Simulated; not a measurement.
# Be₃N₂: a phonon dispersion with imaginary modes

Be₃N₂ (space group P3̄m1, No. 164), with a = 2.805 Å and c = 4.633 Å. The phonons were computed with PBEsol from force constants that density-functional perturbation theory gave on 4 × 4 × 4 wavevectors, at the computed lattice constants.

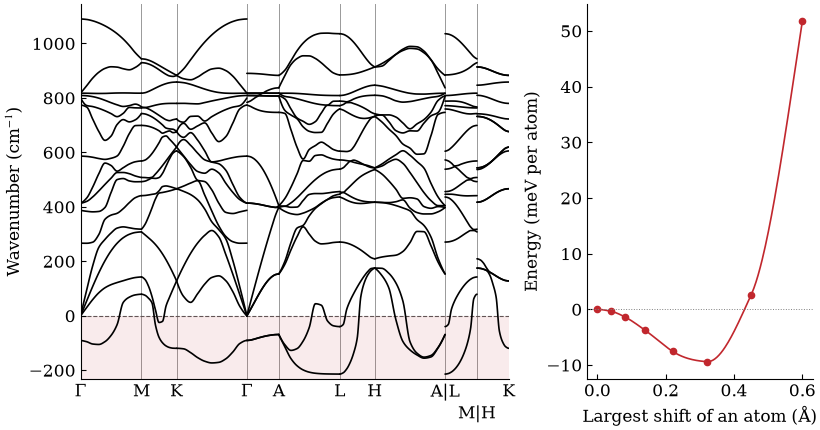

Imaginary frequencies are drawn below zero, as usual. Two branches dip below zero; the softest mode has 214i cm⁻¹, at L. In the harmonic approximation the energy therefore falls when the atoms are displaced along that mode, so this structure of Be₃N₂ isn't a minimum of the energy with PBEsol. In it Be has 83 % of the kinetic energy. The right-hand panel shows the energy as the atoms are moved along this pattern in the fixed cell: it falls to −9.4 meV per atom at a shift of about 0.32 Å and then rises again, one side of a double well. Interpolated over the whole Brillouin zone, roughly 7 % of the modes are imaginary. Whether the structure survives at higher temperature isn't settled by this: that takes anharmonic calculations.

Whether Be₃N₂ takes this structure at room conditions isn't tested here.

Measured cost: 7.4 min on 4 threads of Arm Neoverse V1, shared host (DFPT phonons, PBEsol, Be3N2, 5 atoms, k-mesh 12×12×8, cutoff 420 eV, q-mesh 4×4×4).
